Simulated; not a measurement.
**Single-point calculation of Rb (charge −0.1)**

Rb (2 atoms in the cell, total charge −0.1), computed with DFT PBE, scalar-relativistic, plane waves, PAW, no spin polarisation.

The structure derives from a Materials Project entry. Figures and captions count atoms from 1; the log counts them from 0 in places.

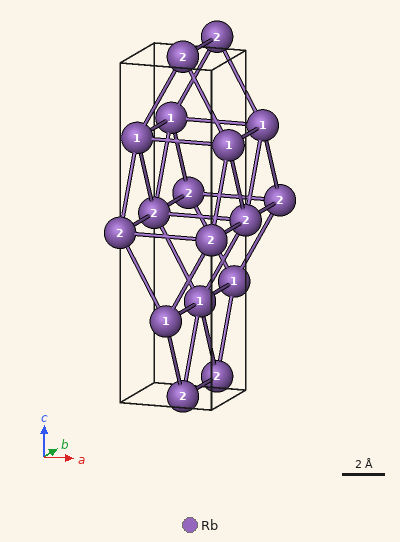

*The structure as given in the input (ball-and-stick view of the cell 2 times as large as that of the calculation, set on its symmetry axes, repeated 1 × 2 × 1, seen slightly off an axis; atoms are numbered from 1 in the order of the input).*

Near neighbours in the crystal (not all of them lie inside the picture): Rb has 8 Rb at 4.76 to 4.87 Å.

Input:
```yaml
crystal:
  lattice:
    - [0.0, -4.757976, 0.0]
    - [4.757976, 0.0, 0.0]
    - [-2.378988, 2.378988, 8.488669]
  atoms:
    - { symbol: Rb, position: [0.25, 0.75, 0.5] }
    - { symbol: Rb, position: [0.5, 0.5, 0.0] }
total_charge: -0.1
basis:
  ecutwfc: 500
  fft_grid_basis: typed
kpoints:
  mp_grid: { grid: [8, 8, 8] }
hamiltonian:
  xc: pbe
  pseudopotentials: { kind: paw }
scf:
  occupations: { method: gaussian, width: 0.05 }
output:
  forces: true
  stress: true
  eigenvalues: true
  bader: true
  write_density: true
  volumetric_format: npy
```

Command:
```bash
dft run input.yaml --threads 1 --pin off --max-ram 2560MiB --backend cpu --events-out ev --progress --plain --runs-dir out
```

Log:
```
Engine: dft, aarch64-unknown-linux-gnu
Pseudopotentials: kind: paw
Pseudopotential: Rb, paw, valence charge 9, recommended cutoff 420 eV (normal), Rb.paw
Functional definition: PBE
  parameter kappa = 0.804
  parameter beta = 0.06672455060314922
  exchange = pbe_x(kappa = kappa, mu = beta*pi^2/3)
  correlation = pbe_c(beta = beta)
Crystal: 2 atoms, lattice volume = 192.169 Å³
Basis set: ecut = 500 eV, 4903 PW (Γ), exchange–correlation on 72×72×144 points (8 copies of the dense FFT grid, shifted against one another)
Bands: 14, of which v1, the nominal top of the filled ones, is band 9 counted from 1 (8 counted from 0)
Symmetry: 16 space group operations
Space group: I41/amd (ITA 141), of the structure as read, at distance tolerance 5.8e-5 Å
k-points: 59 of 512
Non-local potential: Rb, projectors of the file, l = 0: 3, l = 1: 2, l = 2: 2
PAW form: soft (Blöchl's): semilocal exchange-correlation on the pseudo side does not see the compensation charge
PAW one-centre angular grid: Rb, 110 points (default); XC on 64 Gauss nodes
Initial density: superposition of atomic densities (neutral atoms scaled as one to the charged cell's electrons: chi_scale 0, normalization atom), corrected by the library's trained network
Initial wavefunctions: pseudopotential atomic-orbital guess
Functional: x = pbe(κ = 0.804, μ = 0.2195149727645171), c = pbe(β = 0.06672455060314922)
SCF iter   1: F=—  HF=-6534.429889 eV  |F-HF|=—  |Δ(HF+E_count)|=         —  Δρ=3.09e-3  dr2=3.50e-2  ethr=1.77e-3  ⟨swp⟩=8.1  Hψ=5431  notcnv=0
preconditioner: auto → Kerker (q_TF=auto, 1.840 Å⁻¹)  [metal: Δε(μ)=0.048 eV  Ē_g=2.452 eV  σ=0.050 eV  W_gap=0.48  n_scr=20 (ndim 8)  ℏωp=3.9 eV  f_vac=0.000  D(μ)=1.55/eV (n_scr^D=2)]
SCF iter   2: F=—  HF=-6534.419408 eV  |F-HF|=—  |Δ(HF+E_count)|=   1.05e-2  Δρ=1.54e-3  dr2=1.24e-2  ethr=1.93e-4  ⟨swp⟩=2.0  Hψ=1521  notcnv=0  defer=2
SCF iter   3: F=—  HF=-6534.414337 eV  |F-HF|=—  |Δ(HF+E_count)|=   5.07e-3  Δρ=5.98e-4  dr2=1.28e-3  ethr=6.87e-5  ⟨swp⟩=2.5  Hψ=1470  notcnv=0  defer=5
SCF iter   4: F=—  HF=-6534.414165 eV  |F-HF|=—  |Δ(HF+E_count)|=   1.72e-4  Δρ=2.77e-4  dr2=1.58e-4  ethr=7.07e-6  ⟨swp⟩=2.3  Hψ=1057  notcnv=0  defer=5
SCF iter   5: F=—  HF=-6534.414151 eV  |F-HF|=—  |Δ(HF+E_count)|=   1.41e-5  Δρ=7.42e-5  dr2=1.91e-5  ethr=8.74e-7  ⟨swp⟩=2.0  Hψ=1260  notcnv=0  defer=5
SCF iter   6: F=—  HF=-6534.414209 eV  |F-HF|=—  |Δ(HF+E_count)|=   5.81e-5  Δρ=1.70e-5  dr2=1.73e-6  ethr=1.05e-7  ⟨swp⟩=2.5  Hψ=1326  notcnv=0  defer=5
SCF iter   7: F=-6534.414211 eV  HF=-6534.414210 eV  |F-HF|=5.13e-8  |Δ(HF+E_count)|=   1.22e-6  Δρ=5.09e-6  dr2=8.47e-8  ethr=5.52e-10  ⟨swp⟩=7.5  Hψ=4802  notcnv=0
SCF 1 converged in 7 iterations: F = -6534.414211 eV  dr2 = 8.47e-8
  greatest PAW one-centre occupation: 0.975 electrons in one spin orbital (limit 2), on the Rb atom at site 1 (counted from 0), in its partial waves of l = 0
SCF converged after 7 iterations
Free energy (F): -6534.414211 eV
Harris-Foulkes:  -6534.414210 eV  (|F-HF|=5.13e-8)
Internal energy: -6534.412363 eV  (E = F + TS)
E sigma→0 (E₀):  -6534.413287 eV
Entropy (-TS):   -0.001848 eV (-0.924 meV/atom)
Fermi energy:    1.749977 eV
--- Per-component energies (eV) ---
  E_band       = -243.338804
  E_kinetic    = 381.703528
  E_local      = -1454.241992  (includes V_loc(G=0)·N_el)
  E_nonlocal   = 347.437248
  E_hartree    = 413.255093
  E_xc         = -258.852669
  E_vxc        = -270.760367  (∫ρ·V_xc dr)
  E_paw        = -5236.085468  (= ΣΔE_a)
  E_vpaw       = -73.991363  (= ΣTr[D̂ρ^β])
  E_aug_tail   = -0.000001  (compensation charges beyond the density's cutoff)
  E_ewald      = -727.628101
  E_smearing   = -0.001848  (= −TS)
  E_closure    = 0.000000  (closes the sum)
  E_deformation_potential = -0.501156  (in the stress; not in F)
  Σ components = -6534.414211   (vs F -6534.414211, Δ=0.00e0)
--- Forces (eV/Å), atoms counted from 1 ---
  atom   1  Rb     0.00000000     0.00000000    -0.00000000
  atom   2  Rb     0.00000000     0.00000000     0.00000000
  max |Σ_I F_I| component: 4.34e-19 eV/Å
--- Stress (GPa, compression-positive) ---
       -0.074162       0.000000       0.000000
        0.000000      -0.074162       0.000000
        0.000000       0.000000      -0.106102
  P = ⅓ Tr σ = -0.0848 GPa (-0.848 kbar)
--- Band table (eV; the first three rows and the last of 59) ---
  k-point 0: bands = ["-27.2811", "-27.2769", "-11.4212", "-11.3282", "-11.3282", "-11.3224", "-11.3224", "-11.3146", "-0.2164", "1.8124", "2.2656", "4.2530", "4.2590", "4.7941"]
  k-point 1: bands = ["-27.2810", "-27.2770", "-11.4172", "-11.3296", "-11.3296", "-11.3210", "-11.3210", "-11.3188", "-0.1753", "1.5291", "2.5620", "4.1875", "4.2512", "4.8263"]
  k-point 2: bands = ["-27.2805", "-27.2775", "-11.4059", "-11.3318", "-11.3318", "-11.3305", "-11.3188", "-11.3188", "-0.0532", "1.1247", "2.9990", "4.0516", "4.2487", "4.8260"]
  k-point 58: bands = ["-27.2732", "-27.2732", "-11.4117", "-11.4117", "-11.4032", "-11.4032", "-11.3410", "-11.3410", "2.7166", "2.7166", "3.3155", "3.3155", "4.0807", "4.0807"]
--- Bader charges: 2 sites ---
  site symbol  charge [e]  shift [e]
     0     Rb     -0.0500     0.0000
     1     Rb     -0.0500     0.0000
  estimated error of the sums over rays = 3.8e-5 e
```

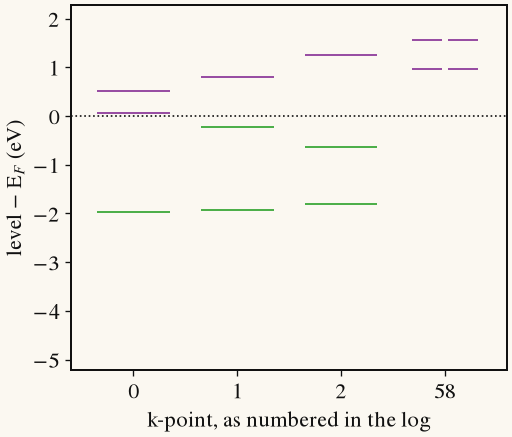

*Kohn–Sham levels near the Fermi level (dotted) at the few k-points that the log prints; levels within 0.02 eV of each other stand side by side.*

The system is metallic on the full mesh.

Results in brief:

| quantity | value |
| --- | --- |
| outcome | converged |
| space group (tolerance 0.01 Å) | I4₁/amd (141) |
| electrons treated | 18.100 |
| free energy | −6534.4142 eV |
| Fermi energy | 1.750 eV |
| gap on the k-point mesh | none (metallic) |
| pressure | −0.08 GPa |
| largest force (length of the vector) | under 0.001 eV/Å |
| hardware | 1 thread of Arm Neoverse N1, 98 GiB of memory available, shared host |
| wall time | 28 s |
| peak memory | 0.48 GiB |
